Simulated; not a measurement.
# Hexagonal BN: infrared lines

BN (space group P6₃/mmc, No. 194), a = 2.488 Å and c = 6.415 Å. Zone-centre modes computed with LDA by linear response (a plane-wave cutoff of 1143 eV and 9 × 9 × 4 k-points). Each line is drawn with a width of 6 cm⁻¹, chosen for the plot; the lines are those of transverse modes, and the longitudinal ones of polar modes lie higher.

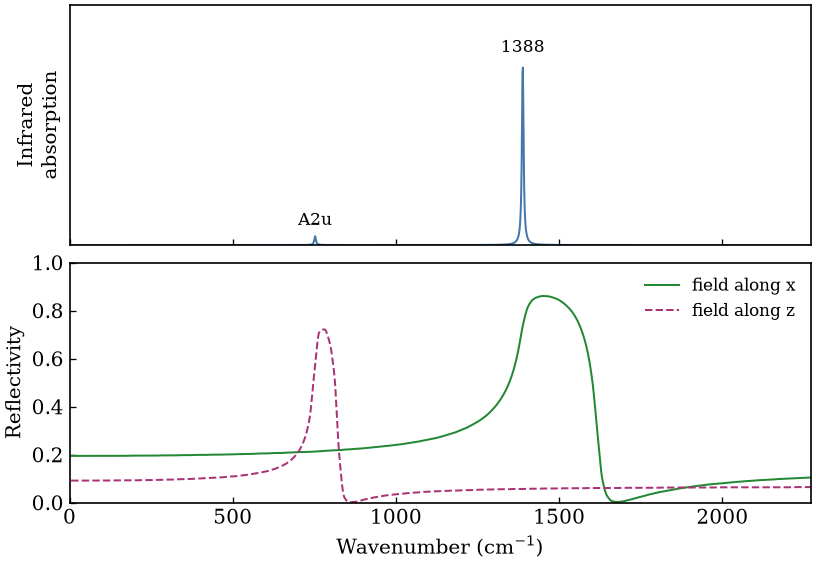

Of the 12 modes at the zone centre three are acoustic. The other 9 lie at six frequencies. In the infrared spectrum the mode at 1388.5 cm⁻¹ stands out. With the field along x more than 80 % of the light is reflected from about 1400 to 1535 cm⁻¹: the reststrahlen band. The reflectivity treats each mode as an oscillator whose damping is assumed to be 2 % of its frequency.

```
frequency (cm⁻¹)  modes  infrared (strongest = 100)
            53.1      2                           0
           122.4      1                           0
           752.4      1                         4.9
           816.8      1                           0
          1388.5      2                         100
          1388.5      2                           0
```

Measured cost: 53 s on 2 threads of Arm Neoverse V2, shared host (DFPT phonons, LDA, BN, 4 atoms, k-mesh 9×9×4, cutoff 1142.9 eV).
